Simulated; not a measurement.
## NiBi: single-point calculation

- system: NiBi (Cmcm, 4 atoms in the cell)
- method: DFT, PBE, plane waves, PAW, no spin polarisation

The structure derives from an entry of the Crystallography Open Database. Figures and captions count atoms from 1; the log counts them from 0 in places.

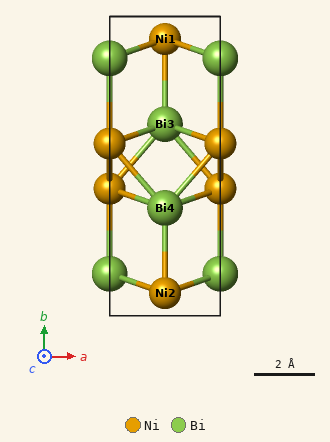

**Figure 1.** The input geometry (ball-and-stick view of the cell 2 times as large as that of the calculation, set on its symmetry axes, along the c axis; atoms are numbered from 1 in the order of the input).

### Results in brief

```csv
quantity,value
outcome,converged
space group (tolerance 0.01 Å),Cmcm (63)
electrons treated,66
free energy,−36472.2898 eV
Fermi energy,14.787 eV
gap on the k-point mesh,none (metallic)
pressure,−0.45 GPa
largest force (length of the vector),0.177 eV/Å
hardware,"1 thread of Arm Neoverse V2, 24 GiB of memory available, shared host"
wall time,2.5 s
peak memory,0.35 GiB
```

### Remarks

Settings chosen away from the usual ones: kpoints.mp_grid.grid set to [4, 4, 3] (from [12, 12, 10]); scf.mixing.algorithm set to anderson; scf.mixing.beta set to 0.3; scf.mixing.ndim set to 4. These settings are looser than, or depart from, a standard set-up, so the numbers are not reference values for this system. The run has no spin polarisation, so a magnetic state may lie lower. Spin–orbit coupling is left out, which matters for Bi.

### Input
```yaml
crystal:
  lattice:
    - [1.875997268, -5.0693154808, 0.0]
    - [1.875997268, 5.0693154808, 0.0]
    - [0.0, 0.0, 4.050156948]
  atoms:
    - { symbol: Ni, position: [0.5753531211, 0.4246468789, 0.25] }
    - { symbol: Ni, position: [0.4246468789, 0.5753531211, 0.75] }
    - { symbol: Bi, position: [0.8600413008, 0.1399586992, 0.25] }
    - { symbol: Bi, position: [0.1399586992, 0.8600413008, 0.75] }
basis:
  ecutwfc: 420
kpoints:
  mp_grid: { grid: [4, 4, 3] }
hamiltonian:
  xc: pbe
scf:
  occupations: { method: gaussian, width: 0.1 }
  mixing: { algorithm: anderson, beta: 0.3, ndim: 4 }
output:
  forces: true
  eigenvalues: true
  stress: true
```

Command:
```bash
dft run input.yaml --threads 1 --pin off --max-ram 2560MiB --backend cpu --events-out ev --progress --plain --runs-dir out
```

### Log
```
Engine: dft, aarch64-unknown-linux-gnu
Pseudopotentials: kind: paw
Pseudopotential: Ni, paw, valence charge 18, recommended cutoff 420 eV (normal), Ni.paw
Pseudopotential: Bi, paw, valence charge 15, recommended cutoff 420 eV (normal), Bi.paw
Functional definition: PBE
  parameter kappa = 0.804
  parameter beta = 0.06672455060314922
  exchange = pbe_x(kappa = kappa, mu = beta*pi^2/3)
  correlation = pbe_c(beta = beta)
Crystal: 4 atoms, lattice volume = 77.034 Å³
Basis set: ecut = 420 eV, 1503 PW (Γ), exchange–correlation on 80×80×60 points (8 copies of the dense FFT grid, shifted against one another)
Bands: 40, of which v1, the nominal top of the filled ones, is band 33 counted from 1 (32 counted from 0)
Symmetry: 8 space group operations
Space group: Cmcm (ITA 63), of the structure as read, at distance tolerance 4.3e-5 Å
k-points: 14 of 48
Non-local potential: Ni, projectors of the file, l = 0: 3, l = 1: 2, l = 2: 3, l = 3: 1
Non-local potential: Bi, projectors of the file, l = 0: 2, l = 1: 2, l = 2: 2, l = 3: 2
PAW form: soft (Blöchl's): semilocal exchange-correlation on the pseudo side does not see the compensation charge
PAW one-centre angular grid: Ni, 590 points (default); XC on 64 Gauss nodes
PAW one-centre angular grid: Bi, 590 points (default); XC on 64 Gauss nodes
Initial density: superposition of atomic densities (neutral atoms: chi_scale 0, normalization atom), corrected by the library's trained network
Initial wavefunctions: pseudopotential atomic-orbital guess
Functional: x = pbe(κ = 0.804, μ = 0.2195149727645171), c = pbe(β = 0.06672455060314922)
SCF iter   1: F=—  HF=-36472.290314 eV  |F-HF|=—  |Δ(HF+E_count)|=         —  Δρ=5.48e-3  dr2=6.51e-3  ethr=1.77e-3  ⟨swp⟩=6.7  Hψ=2218  notcnv=0  defer=2
preconditioner: auto → Resta (q_TF=auto, 2.659 Å⁻¹)  ε∞=4.9  [insulator: Δε(μ)=0.241 eV  Ē_g=15.060 eV  σ=0.100 eV  W_gap=0.76  n_scr=26 (ndim 4)  ℏωp=29.9 eV  f_vac=0.000  D(μ)=2.63/eV (n_scr^D=22)  ε∞_Penn≈4.9]
SCF iter   2: F=—  HF=-36472.290239 eV  |F-HF|=—  |Δ(HF+E_count)|=   7.48e-5  Δρ=3.85e-3  dr2=4.22e-3  ethr=9.87e-6  ⟨swp⟩=2.3  Hψ=1083  notcnv=0  defer=2  κ⁻¹=1.0e0(r=1)
SCF iter   3: F=—  HF=-36472.289883 eV  |F-HF|=—  |Δ(HF+E_count)|=   3.56e-4  Δρ=2.73e-3  dr2=1.66e-3  ethr=6.40e-6  ⟨swp⟩=1.9  Hψ=577  notcnv=0  κ⁻¹=4.2e-1(r=2)
automatic band count: iteration 3 solves 39 bands in place of 40: the levels show a gap, and the empty bands left out lie too high to hold charge; the band table lists the bands solved (type scf.n_extra_bands for more)
SCF iter   4: F=—  HF=-36472.289765 eV  |F-HF|=—  |Δ(HF+E_count)|=   1.18e-4  Δρ=7.01e-4  dr2=1.39e-4  ethr=2.51e-6  ⟨swp⟩=2.8  Hψ=998  notcnv=0  κ⁻¹=6.1e-4(r=3)
SCF iter   5: F=—  HF=-36472.289800 eV  |F-HF|=—  |Δ(HF+E_count)|=   3.45e-5  Δρ=3.19e-4  dr2=6.46e-5  ethr=2.11e-7  ⟨swp⟩=2.1  Hψ=777  notcnv=0  κ⁻¹=1.3e-2(r=3)
SCF iter   6: F=—  HF=-36472.289767 eV  |F-HF|=—  |Δ(HF+E_count)|=   3.24e-5  Δρ=1.05e-4  dr2=2.34e-6  ethr=9.79e-8  ⟨swp⟩=1.9  Hψ=586  notcnv=0  κ⁻¹=3.2e-2(r=3)
SCF iter   7: F=—  HF=-36472.289768 eV  |F-HF|=—  |Δ(HF+E_count)|=   2.22e-7  Δρ=8.16e-5  dr2=1.59e-6  ethr=3.55e-9  ⟨swp⟩=1.1  Hψ=533  notcnv=0  κ⁻¹=7.7e-4(r=3)
SCF iter   8: F=—  HF=-36472.289768 eV  |F-HF|=—  |Δ(HF+E_count)|=   3.17e-7  Δρ=2.00e-5  dr2=1.12e-7  ethr=2.42e-9  ⟨swp⟩=2.2  Hψ=798  notcnv=0  κ⁻¹=1.4e-4(r=3)
SCF iter   9: F=-36472.289768 eV  HF=-36472.289768 eV  |F-HF|=6.32e-9  |Δ(HF+E_count)|=   3.64e-9  Δρ=1.35e-5  dr2=4.76e-8  ethr=1.52e-10  ⟨swp⟩=6.4  Hψ=2092  notcnv=0
SCF 1 converged in 9 iterations: F = -36472.289768 eV  dr2 = 4.76e-8
  greatest PAW one-centre occupation: 1.001 electrons in one spin orbital (limit 2), on the Ni atom at site 1 (counted from 0), in its partial waves of l = 1
```

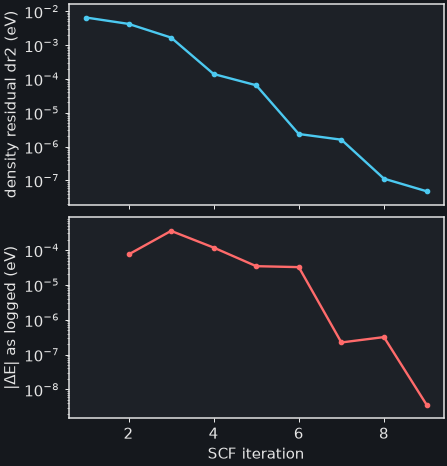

**Figure 2.** Convergence of the self-consistent field: density residual dr2 and size of the energy change against the SCF iteration. The residual falls at every step.

```
SCF converged after 9 iterations
Stability not checked: this state was not tested for a lower state beside it, because the mixer in use, unlike msr1, does not test its closes by its own steps (another_mixer; see scf.mixing.algorithm and scf.lower_state_search)
Free energy (F): -36472.289768 eV
Harris-Foulkes:  -36472.289768 eV  (|F-HF|=6.32e-9)
Internal energy: -36472.276595 eV  (E = F + TS)
E sigma→0 (E₀):  -36472.283182 eV
Entropy (-TS):   -0.013173 eV (-3.293 meV/atom)
Fermi energy:    14.787026 eV
--- Per-component energies (eV) ---
  E_band       = -742.023505
  E_kinetic    = 1175.825242
  E_local      = -11327.474134  (includes V_loc(G=0)·N_el)
  E_nonlocal   = 2408.251667
  E_hartree    = 4579.779151
  E_xc         = -470.508705
  E_vxc        = -505.303037  (∫ρ·V_xc dr)
  E_paw        = -24602.698187  (= ΣΔE_a)
  E_vpaw       = -1652.896125  (= ΣTr[D̂ρ^β])
  E_aug_tail   = 0.000116  (compensation charges beyond the density's cutoff)
  E_ewald      = -8235.451747
  E_smearing   = -0.013173  (= −TS)
  E_closure    = -0.000000  (closes the sum)
  Σ components = -36472.289768   (vs F -36472.289768, Δ=0.00e0)
--- Forces (eV/Å), atoms counted from 1 ---
  atom   1  Ni     0.00000000    -0.17728017     0.00000000
  atom   2  Ni     0.00000000     0.17728017     0.00000000
  atom   3  Bi     0.00000000    -0.07113360     0.00000000
  atom   4  Bi     0.00000000     0.07113360     0.00000000
  max |Σ_I F_I| component: 0.00e0 eV/Å
--- Stress (GPa, compression-positive) ---
       -0.779135       0.000000       0.000000
        0.000000      -0.118802       0.000000
        0.000000       0.000000      -0.455283
  P = ⅓ Tr σ = -0.4511 GPa (-4.511 kbar)
--- Band table (eV; the first three rows and the last of 14) ---
  k-point 0: bands = ["-87.8462", "-87.8374", "-48.3264", "-48.2973", "-48.2651", "-48.2577", "-48.2487", "-48.2072", "-8.0336", "-8.0107", "-7.9767", "-7.9744", "-7.9564", "-7.9423", "-7.9204", "-7.9095", "-7.9028", "-7.8452", "1.4254", "5.0403", "9.8289", "12.5031", "12.6806", "12.7403", "12.7958", "12.9530", "13.1147", "13.1193", "13.5571", "13.7202", "13.8918", "14.3158", "15.2322", "15.7917", "16.6382", "17.8945", "17.9265", "18.8533", "20.6181"]
  k-point 1: bands = ["-87.8440", "-87.8396", "-48.3238", "-48.3123", "-48.2554", "-48.2509", "-48.2430", "-48.2171", "-8.0283", "-7.9921", "-7.9808", "-7.9779", "-7.9573", "-7.9425", "-7.9071", "-7.8878", "-7.8852", "-7.8831", "2.3310", "4.3210", "10.5245", "10.7545", "12.3361", "12.4239", "12.5994", "12.6123", "12.8281", "13.1996", "13.5522", "13.7294", "13.7927", "14.0306", "14.9794", "15.4818", "17.4330", "17.4835", "19.5481", "19.8868", "21.8662"]
  k-point 2: bands = ["-87.8462", "-87.8374", "-48.3264", "-48.2973", "-48.2651", "-48.2580", "-48.2490", "-48.2072", "-8.0249", "-7.9975", "-7.9711", "-7.9608", "-7.9585", "-7.9366", "-7.9213", "-7.9078", "-7.9054", "-7.8523", "2.0928", "4.9756", "10.3570", "10.6708", "11.6798", "12.0098", "12.7384", "13.2417", "13.4554", "13.5198", "13.7178", "13.7999", "13.9055", "14.1066", "14.6611", "14.6979", "17.4639", "18.0080", "18.3332", "21.0868", "21.7970"]
  k-point 13: bands = ["-87.8440", "-87.8396", "-48.3238", "-48.3124", "-48.2554", "-48.2509", "-48.2430", "-48.2171", "-8.0136", "-7.9885", "-7.9735", "-7.9568", "-7.9500", "-7.9330", "-7.9157", "-7.9121", "-7.9009", "-7.9001", "3.2788", "3.5065", "9.0243", "9.4086", "12.6207", "12.6809", "12.6840", "12.7856", "12.9454", "13.3615", "13.5719", "13.7592", "14.0684", "14.4483", "15.9826", "16.8163", "18.4923", "18.5879", "19.7088", "20.0433", "21.9017"]
```
